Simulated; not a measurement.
**Single-point calculation of C₃HSe (charge −1)**

System: C₃HSe, charge −1.
Method: RKS r2SCAN-D4/def2-TZVPPD.

The geometry comes from this level: PBE0-D4/def2-TZVPD.

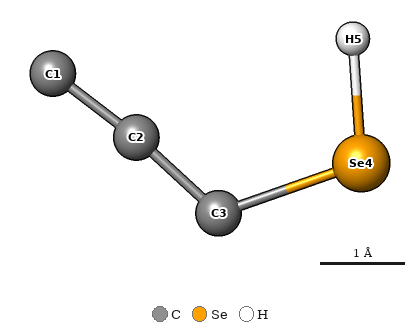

*The structure (ball-and-stick view, seen at a tilt; atoms are numbered from 1 in the order of the input).*

The input:
```yaml
crystal:
  periodic: [false, false, false]
  atoms:
    - {symbol: C, position_ang: [0.906996, -0.286810, -0.904324]}
    - {symbol: C, position_ang: [0.018611, -0.209481, -0.002295]}
    - {symbol: C, position_ang: [-0.965068, -0.023763, 0.897816]}
    - {symbol: Se, position_ang: [-1.130846, -1.252174, 2.281446]}
    - {symbol: H, position_ang: [-0.039378, -2.267425, 2.071772]}
basis:
  gaussian: {orbitals: "def2-TZVPPD.json"}
total_charge: -1
hamiltonian: {xc: r2scan, dispersion: d4}
```

Run on 2 threads of Intel Xeon @ 2.50GHz, 11 GiB of memory available, shared host.

Command:
```bash
dft run in.yaml --threads 2 --pin off --events-out ev --progress --plain --max-ram 4352MiB
```

Log:
```
Functional definition: r2SCAN
  name "r2SCAN"
  cite "Furness, Kaplan, Ning, Perdew & Sun, J. Phys. Chem. Lett. 11, 8208 (2020) doi:10.1021/acs.jpclett.0c02405"
  cite "Furness, Kaplan, Ning, Perdew & Sun, J. Phys. Chem. Lett. 11, 9248 (2020) doi:10.1021/acs.jpclett.0c03077"
  parent r2scan
  parameter k0 = 0.174
  parameter k1 = 0.065
  parameter a1 = 4.9479
  exchange = r2scan_x(k0 = k0, k1 = k1, a1 = a1)
  correlation = r2scan_c
1004 factors; their error is unknown
mean field evaluation 1: about -68459.3186 eV, gradient 6.4e1 eV
mean field evaluation 2: about -68268.1153 eV, gradient 1.9e2 eV
mean field evaluation 4: about -68467.5733 eV, gradient 4.0e1 eV
mean field evaluation 8: about -68471.8947 eV, gradient 2.7e-1 eV
mean field evaluation 16: about -68471.8773 eV, gradient 2.7e-4 eV
mean field -68471.87726634 eV, -2516.2950776325 hartree, gradient 2.5e-5 eV, S^2 0.000000; 0 other end points of the search recorded, 0 dependent functions left out
reference -68471.87728355 eV, -2516.2950782649 hartree; 27, 27 occupied and 158, 158 virtual orbitals, 1004 factors
Total energy: -68471.90878210 eV, -2516.2962358154 hartree
```

Key numbers:

```tsv
quantity	value
outcome	converged
total energy	−68471.9088 eV
mean-field energy	−68471.8773 eV
dispersion energy	−0.0315 eV
SCF solution under orbital rotations	stable
wall time	7.5 s (CPU time 13 s)
peak memory	0.4 GiB
```
